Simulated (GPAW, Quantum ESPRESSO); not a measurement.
# Near-edge structure at the F K edge of CaF2 (Fluorite, Fm-3m), part 3 of 4

Do two independent programs agree on the F K edge of CaF2 (Fluorite, Fm-3m)? The same cell and functional are run with XSpectra and with GPAW.

Quantum ESPRESSO 7.5 and GPAW 26.7.0; core-hole supercells, plane-wave PAW PBE.

So far. Step 8 (Spectrum with FCH, F atom 2 (Quantum ESPRESSO)): The hole costs E(hole) − E(ground) = 685.55 eV, and the lowest empty level of the hole cell lies at 10.46 eV, which puts the zero at 696.02 eV. One term is added: -9.97 eV, since the hole is spin-paired here and a spin-polarised one costs that much less in the free atom (computed apart). The photon energy is then 686.05 eV. The functional and the charged cell's background leave an error of a few eV in such absolute values.

**9. Another broadening**

Level of this step: X-ray absorption near-edge structure, plane-wave PAW PBE, one-electron final states by a Lanczos continued fraction (Quantum ESPRESSO).

The final state's lifetime shortens with energy, so measured features broaden above the edge; the saved Lanczos coefficients are redrawn with a width that grows.

xspectra_plot.in reads:

```
&input_xspectra
   calculation='xanes_dipole', edge='K'
   prefix='x', outdir='tmp', xiabs=2, xe0=7.2173
   xonly_plot=.true., x_save_file='xanes.sav'
   xniter=3000, xcheck_conv=20, xerror=0.005
   xcoordcrys=.false., xepsilon(1)=1, xepsilon(2)=0, xepsilon(3)=0
/
&plot
   xnepoint=413, xemin=-10, xemax=45, terminator=.true., cut_occ_states=.true.
   gamma_mode='variable', gamma_energy(1)=4, gamma_energy(2)=25, gamma_value(1)=0.3, gamma_value(2)=2.5
/
&pseudos
   filecore='../F.wfc'
/
&cut_occ
   cut_desmooth=0.1, cut_stepl=0.05, cut_stepu=0.05, cut_ierror=1e-5
/
4 4 4 0 0 0
```

Started as:

```bash
OMP_NUM_THREADS=1 xspectra.x -in xspectra_plot.in > xspectra_plot.out
```

Numbers of over 12 decimals in the logs are rounded to 6 here.

Log:

```text
     [... banner and references ...]
Reading input_file
     -------------------------------------------------------------------------

     calculation: xanes_dipole

     xonly_plot: TRUE
        => only the spectrum plot

     main plot parameters:
        cut_occ_states: TRUE
        gamma_mode:  variable
        -> first, constant up to point ( 4.00, 0.30) [eV]
        -> then, linear up to point (25.00, 2.50) [eV]
        -> finally, constant up to xemax
        xemin [eV]: -10.00
        xemax [eV]:  45.00
        xnepoint:  413
[...]
xemin [eV]: -10.00
        xemax [eV]:  45.00
        xnepoint:  413
        energy-dependent broadening parameter:
         -> first, constant up to point ( 4.00, 0.30) [eV]
         -> then, linear up to point (25.00, 2.50) [eV]
         -> finally, constant up to xemax
        Core level energy [eV]:  -696.7
         (from electron binding energy of neutral atoms in X-ray data booklet)

     Cross-section successfully written in xanes.dat

     -------------------------------------------------------------------------
                                END JOB XSpectra
     -------------------------------------------------------------------------
[key lines of the parts left out:]
Fermi level [eV]:   3.9714
```

Run time: 1.1 s. Hardware: 1 MPI rank of Arm Neoverse V2, shared host; peak memory 0.05 GiB.

With a Lorentzian half width 0.3 eV up to 4 eV, rising linearly to 2.5 eV at 25 eV (counted from xe0, 3.2 eV below the zero used here), the maxima are 1.4 eV (2.09), 3.4 eV (1.96) and 7.4 eV (1.24).

**10. Supercell with XCH, F atom 2 (Quantum ESPRESSO)**

The holes are 5.5 Å apart. The excited electron is kept in the cell, where it fills the lowest empty states and screens the hole.

Changed against the first core-hole run: core hole to XCH.

scf.in reads:

```
&control
   calculation='scf', prefix='x', pseudo_dir='../pp', outdir='tmp', tprnfor=.true.
/
&system
   ibrav=0, nat=12, ntyp=3, nbnd=60
   ecutwfc=57, ecutrho=360
   occupations='smearing', smearing='gaussian', degauss=0.003
/
&electrons
   conv_thr=1.2e-07, electron_maxstep=120
   mixing_beta=0.5
/
ATOMIC_SPECIES
Ca 1.0 Ca.pbe-spn-kjpaw.UPF
F0 1.0 F.pbe-n-kjpaw-1sch.UPF
F 1.0 F.pbe-n-kjpaw.UPF
CELL_PARAMETERS angstrom
  0.00000000 -5.46200000 0.00000000
  -5.46200000 0.00000000 0.00000000
  0.00000000 0.00000000 -5.46200000
ATOMIC_POSITIONS crystal
Ca   0.00000000 0.00000000 0.00000000
Ca   0.50000000 0.00000000 0.50000000
Ca   0.00000000 0.50000000 0.50000000
Ca   0.50000000 0.50000000 0.00000000
F0   0.25000000 0.25000000 0.25000000
F    0.75000000 0.25000000 0.75000000
F    0.25000000 0.75000000 0.75000000
F    0.75000000 0.75000000 0.25000000
F    0.75000000 0.75000000 0.75000000
F    0.25000000 0.75000000 0.25000000
F    0.75000000 0.25000000 0.25000000
F    0.25000000 0.25000000 0.75000000
K_POINTS automatic
4 4 4 0 0 0
```

Started as:

```bash
OMP_NUM_THREADS=1 mpirun --oversubscribe --bind-to none -np 4 pw.x -nk 4 -in scf.in > scf.out
```

Log:

```text
     [... banner and references ...]
[banner, memory and clock lines left out]
using ibrav=0 with symmetry is DISCOURAGED, use correct ibrav instead

     G-vector sticks info

     bravais-lattice index     =            0
     lattice parameter (alat)  =      10.3217  a.u.
     unit-cell volume          =    1099.6429 (a.u.)^3
     number of atoms/cell      =           12
     number of atomic types    =            3
     number of electrons       =        97.00
     number of Kohn-Sham states=           60
     kinetic-energy cutoff     =      57.0000  Ry
     charge density cutoff     =     360.0000  Ry
     scf convergence threshold =      1.2E-07
     mixing beta               =       0.5000
     number of iterations used =            8  plain     mixing
     Exchange-correlation= SLA  PW   PBX  PBC
                           (   1   4   3   4   0   0   0)

     celldm(1)=  10.321684  celldm(2)=   0.000000  celldm(3)=   0.000000
     celldm(4)=   0.000000  celldm(5)=   0.000000  celldm(6)=   0.000000

     crystal axes: (cart. coord. in units of alat)
               a(1) = (   0.000000  -1.000000   0.000000 )
               a(2) = (  -1.000000   0.000000   0.000000 )
               a(3) = (   0.000000   0.000000  -1.000000 )

     reciprocal axes: (cart. coord. in units 2 pi/alat)
               b(1) = ( -0.000000 -1.000000 -0.000000 )
               b(2) = ( -1.000000 -0.000000 -0.000000 )
               b(3) = ( -0.000000 -0.000000 -1.000000 )

     PseudoPot. #1 for Ca:     Pseudo is Projector augmented-wave + core cor, Zval = 10.0

     ../pp/F.pbe-n-kjpaw-1sch.UPF
     Pseudo is Projector augmented-wave + core cor, Zval =  8.0
[...]
End of self-consistent calculation

          k =-0.0000-0.0000-0.0000 (  8025 PWs)   bands (ev):

   -32.5708 -32.5207 -32.5207 -32.5207 -25.2084 -16.7700 -16.7700 -16.3898
   -16.2069 -15.8272 -15.8272 -15.4032 -13.7319 -13.7319 -13.7319 -13.5614
   -13.5614 -13.5614 -13.4826 -13.4826 -13.4826 -13.0695 -12.7815 -12.7815
    -6.4495  -6.4495  -6.4495   1.0363   1.0363   1.0363   1.7624   1.7624
     1.7624   1.9070   1.9070   1.9070   2.2252   2.2252   2.2252   3.2632
     3.2632   3.2632   3.4458   3.4458   3.4458   3.7071   3.7071   3.7071
    10.0642  11.2141  11.2141  11.2141  12.5222  12.5222  12.5974  13.0017
    13.0017  13.4926  13.4927  13.4928

     [... bands of 9 further k-points ...]

     the Fermi energy is    11.3203 ev

!    total energy              =   -1024.88338032 Ry
     total all-electron energy =     -6992.392833 Ry
     estimated scf accuracy    <       0.00000010 Ry
     smearing contrib. (-TS)   =      -0.00022590 Ry
     internal energy E=F+TS    =   -1024.88315443 Ry

     The total energy is F=E-TS. E is the sum of the following terms:
     one-electron contribution =    -276.16673712 Ry
     hartree contribution      =     192.89071627 Ry
     xc contribution           =    -128.52181328 Ry
     ewald contribution        =    -489.73352031 Ry
     one-center paw contrib.   =    -323.35179998 Ry

     convergence has been achieved in   9 iterations

     Forces acting on atoms (cartesian axes, Ry/au):

     atom    1 type  1   force =     0.04788311    0.04788311    0.04788311
     atom    2 type  1   force =     0.04788311   -0.04788311   -0.04788311
     atom    3 type  1   force =    -0.04788311    0.04788311   -0.04788311
[...]
atom   11 type  3   force =    -0.00000000   -0.00000000   -0.00000000
     atom   12 type  3   force =    -0.00000000   -0.00000000   -0.00000000

     Total force =     0.165872     Total SCF correction =     0.000758

     XML data file, charge density, pseudopotentials, collected wavefunctions
```

The job ended after 41 s (4 MPI ranks; peak memory 0.27 GiB).

Energy with the hole: -95136.351 eV, cores included.

**11. Excitation energy, F atom 2 (Quantum ESPRESSO)**

With the excited electron kept in the cell the system stays neutral, and the energy difference is an excitation energy by itself. In a small cell that electron takes up a good share of the lowest empty band, or all of one, which shifts the value from the true onset.

The total-energy difference is 696.68 eV. With the free-atom term of -9.97 eV for this edge, the photon energy is 686.71 eV.

**12. Ground state of the crystal (GPAW)**

The second program starts from its own ground state, on the same cell and functional.

scf.py reads:

```python
import numpy as np
from ase import Atoms
from ase.parallel import parprint, paropen
from gpaw import GPAW, PW, FermiDirac, Mixer, MixerDif, setup_paths
from gpaw.test import gen
setup_paths.insert(0, '.')
gen('F', name='nch1s', xcname='PBE', corehole=(1, 0, 0), write_xml=True)
from gpaw.mpi import world
world.barrier()

atoms = Atoms('CaF2',
    cell=[[0, 2.731, 2.731],
     [2.731, 0, 2.731],
     [2.731, 2.731, 0]],
    scaled_positions=[[0, 0, 0],
     [0.75, 0.75, 0.75],
     [0.25, 0.25, 0.25]],
    pbc=True)
atoms.calc = calc = GPAW(legacy_gpaw=True, mode=PW(500), xc='PBE', setups={1: 'nch1s'},
    kpts={'size': (8, 8, 8), 'gamma': True}, occupations=FermiDirac(0.05),
    charge=0, mixer=Mixer(0.1, 5, 50), maxiter=150,
    convergence={'density': 0.0001}, txt='scf.txt')
energy = atoms.get_potential_energy() + calc.get_reference_energy()
ef = calc.get_fermi_level()
out = dict(energy=energy, fermi=ef, forces=atoms.get_forces().tolist())
parprint(f'all-electron energy {energy:.4f} eV, Fermi level {ef:.4f} eV')
ev = np.array([[calc.get_eigenvalues(k, s) for k in range(len(calc.get_ibz_k_points()))] for s in range(calc.get_number_of_spins())])
out['homo'], out['lumo'], out['counts'] = ev[ev < ef].max(), ev[ev > ef].min(), sorted(set((ev < ef).sum((0, 2)).tolist()))
out['filled'] = (ev[:, 0] < ef).sum(1).tolist()
import json
with paropen('out.json', 'w') as f:
    json.dump(out, f)
```

Started as:

```bash
OMP_NUM_THREADS=1 mpirun -n 4 gpaw python scf.py
```

Log:

```text
Input parameters:
  convergence: {density: 0.0001}
  kpts: {gamma: True,
         size: (8, 8, 8)}
  maxiter: 150
  mixer: {backend: pulay,
          beta: 0.1,
          method: separate,
          nmaxold: 5,
          weight: 50}
  mode: {ecut: 500.0,
         name: pw}
  occupations: {fixmagmom: False,
                name: fermi-dirac,
                width: 0.05}
  setups: {1: nch1s}
  xc: PBE

Initialize ...

[...]
--------------------------------
2s(2) :    -1.098729     1.064204
*s    :    -0.098729
2p(5) :    -0.408283     0.779362
*p    :     0.591717
*d    :     0.000000
--------------------------------

Diagonalizing with gridspacing h=0.050

state   all-electron     PAW
-------------------------------
2s:      -1.098729    -1.100423
2p:      -0.408283    -0.410405
*d:                    0.052031
*f:                    0.079032
-------------------------------
all-electron energy -23956.1453 eV, Fermi level 3.1329 eV
[key lines of the parts left out:]
Converged after 20 iterations.
Dipole moment: (-0.000000, -0.000000, -0.000000) |e|*Ang
Free energy:    -17.114322
Fermi level: 3.13287
```

The mesh shows a gap of 7.28 eV, so the hole is first treated in a charged cell, without the excited electron.

**13. Spectrum without a core hole, F atom 2 (GPAW)**

This cheap baseline ignores the attraction of the hole: it shows the absorber's empty states as they are in the ground state. The data set with a hole of occupation 0 only carries the core orbital.

xas.py reads:

```python
import numpy as np
from ase import Atoms
from ase.parallel import parprint, paropen
from gpaw import GPAW, PW, FermiDirac, Mixer, MixerDif, setup_paths
from gpaw.test import gen
setup_paths.insert(0, '.')
gen('F', name='nch1s', xcname='PBE', corehole=(1, 0, 0), write_xml=True)
from gpaw.mpi import world
world.barrier()

atoms = Atoms('CaF2',
    cell=[[0, 2.731, 2.731],
     [2.731, 0, 2.731],
     [2.731, 2.731, 0]],
    scaled_positions=[[0, 0, 0],
     [0.75, 0.75, 0.75],
     [0.25, 0.25, 0.25]],
    pbc=True)
atoms.calc = calc = GPAW(legacy_gpaw=True, mode=PW(500), xc='PBE', setups={1: 'nch1s'},
    kpts={'size': (8, 8, 8), 'gamma': True}, occupations=FermiDirac(0.02),
    charge=0, mixer=Mixer(0.1, 5, 50), maxiter=150,
    convergence={'density': 0.0001}, txt='scf.txt')
energy = atoms.get_potential_energy() + calc.get_reference_energy()
ef = calc.get_fermi_level()
out = dict(energy=energy, fermi=ef, forces=atoms.get_forces().tolist())
parprint(f'all-electron energy {energy:.4f} eV, Fermi level {ef:.4f} eV')
ev = np.array([[calc.get_eigenvalues(k, s) for k in range(len(calc.get_ibz_k_points()))] for s in range(calc.get_number_of_spins())])
out['homo'], out['lumo'], out['counts'] = ev[ev < ef].max(), ev[ev > ef].min(), sorted(set((ev < ef).sum((0, 2)).tolist()))
out['filled'] = (ev[:, 0] < ef).sum(1).tolist()

from ase.units import Ha
from gpaw.xas import dipole_matrix_elements
nb = int(calc.get_number_of_electrons() / 2) + 28
top = nb
nscf = calc.fixed_density(kpts={'size': (7, 7, 7), 'gamma': True},
    convergence={'eigenstates': 1.0}, txt='nscf.txt')
nscf.diagonalize_full_hamiltonian(nbands=nb)
cell = atoms.cell.array
ops = [cell.T @ U.T @ np.linalg.inv(cell.T) for U in nscf.wfs.kd.symmetry.op_scc]
filled = [12]  # bands filled in the ground state, by spin
E = np.arange(-25, 34, 0.1)
fwhm = np.interp(E, [4, 25], [0.9, 3.5])
Y, X, zero, highest = 0, 0, 1e9, 1e9
for spin in range(nscf.get_number_of_spins()):
    wfs = nscf.wfs
    A = dipole_matrix_elements(wfs.setups[1])
    eps = np.zeros((wfs.kd.nibzkpts, nb))
    d = np.zeros((3, A.shape[1], wfs.kd.nibzkpts, nb), complex)
    for kpt in wfs.kpt_u:
        if kpt.s == spin and 1 in kpt.P_ani:
            eps[kpt.k] = kpt.eps_n * Ha
            d[:, :, kpt.k] = (kpt.weight * wfs.nspins / 2) ** 0.5 * np.inner(A, kpt.P_ani[1])
    world.sum(eps)
    world.sum(d)
    T = np.einsum('amkn,bmkn->abkn', d, d.conj()).real
    T = sum(np.einsum('ai,ijkn,bj->abkn', R, T, R) for R in ops) / len(ops)
    empty = np.ones_like(eps, bool) & (np.arange(nb) >= filled[spin])
    zero, highest = min(zero, eps[empty].min()), min(highest, eps[:, top - 1].min())
    lines = [(eps, T, empty)] if spin == 0 else lines + [(eps, T, empty)]
for eps, T, empty in lines:
    f = np.einsum('aakn->akn', T).reshape(3, -1)
    x = eps.ravel() - zero
    w = np.interp(x, E, fwhm) / 2.35482
    g = np.exp(-0.5 * ((E[:, None] - x) / w) ** 2) / (w * (2 * np.pi) ** 0.5)
    Y = Y + (f * empty.ravel()) @ g.T
    X = X + (f * ~empty.ravel()) @ g.T
out.update(E=E.round(2).tolist(), xas=Y.tolist(), xes=X.tolist(), zero=zero, valid=highest - zero, nk=len(eps), nb=nb)
for i in range(0, len(E), 10):
    parprint(f'{E[i]:7.2f}', *(f'{v:10.3e}' for v in Y[:, i]))
import json
with paropen('out.json', 'w') as f:
    json.dump(out, f)
```

Started as:

```bash
OMP_NUM_THREADS=1 mpirun -n 4 gpaw python xas.py
```

Log:

```text
Input parameters:
  convergence: {density: 0.0001}
  kpts: {gamma: True,
         size: (8, 8, 8)}
  maxiter: 150
  mixer: {backend: pulay,
          beta: 0.1,
          method: separate,
          nmaxold: 5,
          weight: 50}
  mode: {ecut: 500.0,
         name: pw}
  occupations: {fixmagmom: False,
                name: fermi-dirac,
                width: 0.02}
  setups: {1: nch1s}
  xc: PBE

Initialize ...

[...]
*p    :     0.591717
*d    :     0.000000
--------------------------------

Diagonalizing with gridspacing h=0.050

state   all-electron     PAW
-------------------------------
2s:      -1.098729    -1.100423
2p:      -0.408283    -0.410405
*d:                    0.052031
*f:                    0.079032
-------------------------------
all-electron energy -23956.1453 eV, Fermi level 3.1329 eV
[...]
32.00  5.615e-05  5.615e-05  5.615e-05
  33.00  5.233e-05  5.233e-05  5.233e-05
[key lines of the parts left out:]
Converged after 20 iterations.
Dipole moment: (-0.000000, -0.000000, -0.000000) |e|*Ang
Free energy:    -17.114322
Fermi level: 3.13287
```

The F K spectrum, F atom 2, no core hole (energy from the lowest empty level; intensity scaled to a mean of 1 over the first 20 eV):

```
E (eV)  intensity
  -2.0       0.00
  -0.5       0.00
   1.0       1.07
   2.5       0.88
   4.0       2.07
   5.5       0.46
   7.0       1.02
   8.5       1.05
  10.0       1.40
  11.5       1.07
  13.0       0.75
  14.5       0.81
  16.0       0.89
  17.5       1.05
  19.0       0.95
  20.5       0.61
  22.0       0.37
  23.5       0.34
  25.0       0.48
  26.5       0.70
  28.0       0.97
  29.5       1.15
```

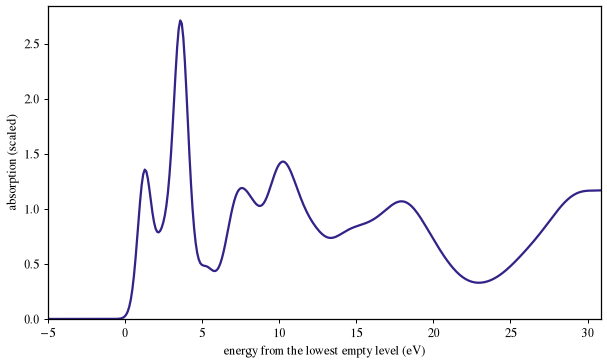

The F K edge, F atom 2, no core hole: main maxima at 1.3, 3.6 and 10.3 eV.

Main maxima below 24 eV (height): 1.3 eV (1.36), 3.6 eV (2.71), 7.6 eV (1.19), 10.3 eV (1.43) and 17.9 eV (1.07). 

The same matrix elements for filled bands give the F K emission of F atom 2 (ground-state approximation; energy from the lowest empty level, largest value 1):

```csv
E (eV),emission
-24.0,0.00
-22.5,0.00
-21.0,0.00
-19.5,0.00
-18.0,0.00
-16.5,0.00
-15.0,0.00
-13.5,0.00
-12.0,0.00
-10.5,0.01
-9.0,0.87
-7.5,0.81
-6.0,0.00
-4.5,0.00
-3.0,0.00
-1.5,0.00
0.0,0.00
1.5,0.00
3.0,0.00
```

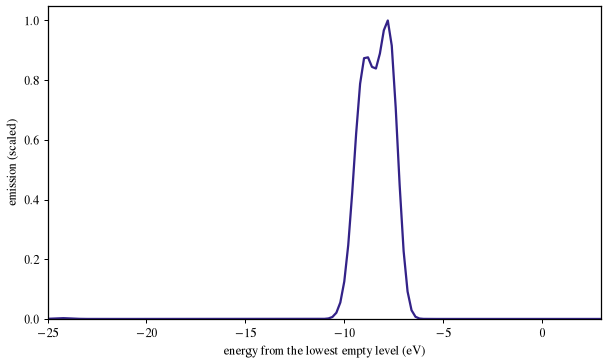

X-ray emission from the filled bands.

Emission maxima: -7.8 eV (1.00).

**14. Supercell without a hole, the energy reference (GPAW)**

Total energies of two programs can't be mixed, so the cell and mesh of GPAW's hole run get a reference energy of their own.

Edit scf.py of step 12 so:

```diff
@@ -10,12 +10,21 @@
 
-atoms = Atoms('CaF2',
-    cell=[[0, 2.731, 2.731],
-     [2.731, 0, 2.731],
-     [2.731, 2.731, 0]],
+atoms = Atoms('Ca4F8',
+    cell=[[0, -5.462, 0],
+     [-5.462, 0, 0],
+     [0, 0, -5.462]],
     scaled_positions=[[0, 0, 0],
+     [0.5, 0, 0.5],
+     [0, 0.5, 0.5],
+     [0.5, 0.5, 0],
+     [0.25, 0.25, 0.25],
+     [0.75, 0.25, 0.75],
+     [0.25, 0.75, 0.75],
+     [0.75, 0.75, 0.25],
      [0.75, 0.75, 0.75],
-     [0.25, 0.25, 0.25]],
+     [0.25, 0.75, 0.25],
+     [0.75, 0.25, 0.25],
+     [0.25, 0.25, 0.75]],
     pbc=True)
-atoms.calc = calc = GPAW(legacy_gpaw=True, mode=PW(500), xc='PBE', setups={1: 'nch1s'},
-    kpts={'size': (8, 8, 8), 'gamma': True}, occupations=FermiDirac(0.05),
+atoms.calc = calc = GPAW(legacy_gpaw=True, mode=PW(500), xc='PBE', setups={4: 'nch1s'},
+    kpts={'size': (4, 4, 4), 'gamma': True}, occupations=FermiDirac(0.02),
     charge=0, mixer=Mixer(0.1, 5, 50), maxiter=150,
```

Started as:

```bash
OMP_NUM_THREADS=1 mpirun -n 4 gpaw python scf.py
```

Log:

```text
Input parameters:
  convergence: {density: 0.0001}
  kpts: {gamma: True,
         size: (4, 4, 4)}
  maxiter: 150
  mixer: {backend: pulay,
          beta: 0.1,
          method: separate,
          nmaxold: 5,
          weight: 50}
  mode: {ecut: 500.0,
         name: pw}
  occupations: {fixmagmom: False,
                name: fermi-dirac,
                width: 0.02}
  setups: {4: nch1s}
  xc: PBE

Initialize ...

[...]
--------------------------------
2s(2) :    -1.098729     1.064204
*s    :    -0.098729
2p(5) :    -0.408283     0.779362
*p    :     0.591717
*d    :     0.000000
--------------------------------

Diagonalizing with gridspacing h=0.050

state   all-electron     PAW
-------------------------------
2s:      -1.098729    -1.100423
2p:      -0.408283    -0.410405
*d:                    0.052031
*f:                    0.079032
-------------------------------
all-electron energy -95824.5463 eV, Fermi level 3.1312 eV
[key lines of the parts left out:]
Converged after 19 iterations.
Dipole moment: (-0.000000, -0.000000, -0.000000) |e|*Ang
Free energy:    -68.422916
Fermi level: 3.13123
```

Reference energy: -95824.546 eV with the cores included.

(Continued in part 4 of 4.)

[Banner, clock and machine lines of the logs are left out without a mark of their own.]

[Logs are printed without paths, hosts, clocks, repeated set-up lines and the standing remarks that a program may print on its own settings, such as how far it seeks lower states.]

[Hosts, paths, dates, database ids (printed as entryN), source tags and the programs' standing remarks are cut or masked in the printed files.]

[Lists of maxima count a maximum above −3 eV only where it reaches 4 % of the highest in the window and stands out from its surroundings by 2 % of it (1.5 % where it reaches 55 %); shoulders and weaker maxima are passed over, and of the rest the first, up to two pre-edge ones and the few strongest are named.]
